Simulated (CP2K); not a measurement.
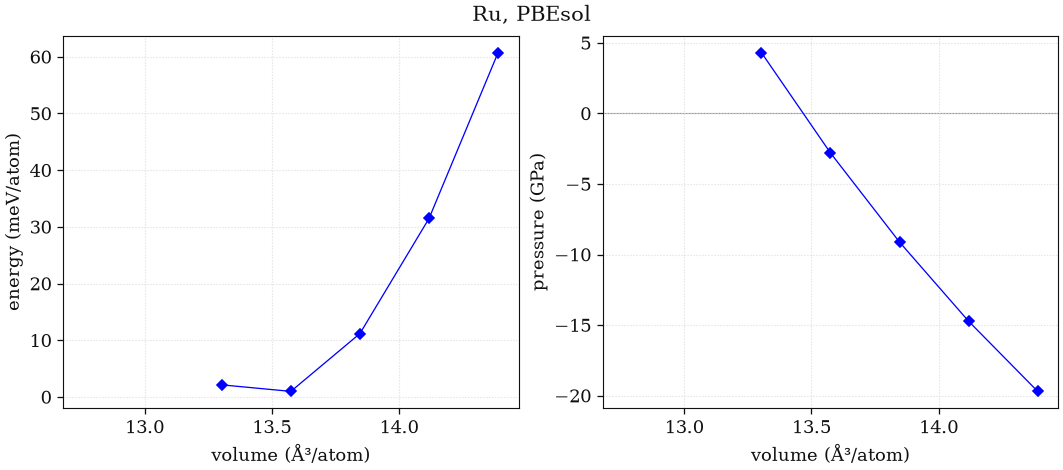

The figure shows the energy and pressure against volume for Ru, space group P6_3/mmc (No. 194).

Cell as given: a = 2.706 Å, b = 2.706 Å, c = 4.282 Å, α = 90.00°, β = 90.00°, γ = 120.00°; 2 atoms.

How it was computed, with CP2K 2026.2: DFT in Gaussian orbitals with a plane-wave density, no spin polarisation; energies at scaled volumes of the given cell, shape and fractions fixed, counted from the fit's minimum, third-order Birch-Murnaghan fit. Level: PBEsol.

k mesh 11×11×6; occupations Fermi–Dirac; smearing width 0.05 eV; potentials GTH PBE with UZH TZVP basis; density cutoff 6123 eV; program settings ngrids 4, basis sets Ru TZVP-MOLOPT-PBE-GTH-q16, cutoff ry 450 Ry, rel cutoff ry 60 Ry.

The points at volume 12.76 Å³/atom and 13.03 Å³/atom are left out of the plot. What values does the calculation give there?

```
volume (Å³/atom)  energy (meV/atom)  pressure (GPa)
           12.76              44.37           21.28
           13.03              16.06           12.30
```

Limits of the calculation: shape and atomic fractions are frozen while scaling, which makes layered, chain and framework solids too stiff.

Cost: the PBEsol equation of state behind this (2 atoms in its input) took 12 min of wall time on one thread of Arm Neoverse V2. The host was shared with other jobs, which can slow a run.
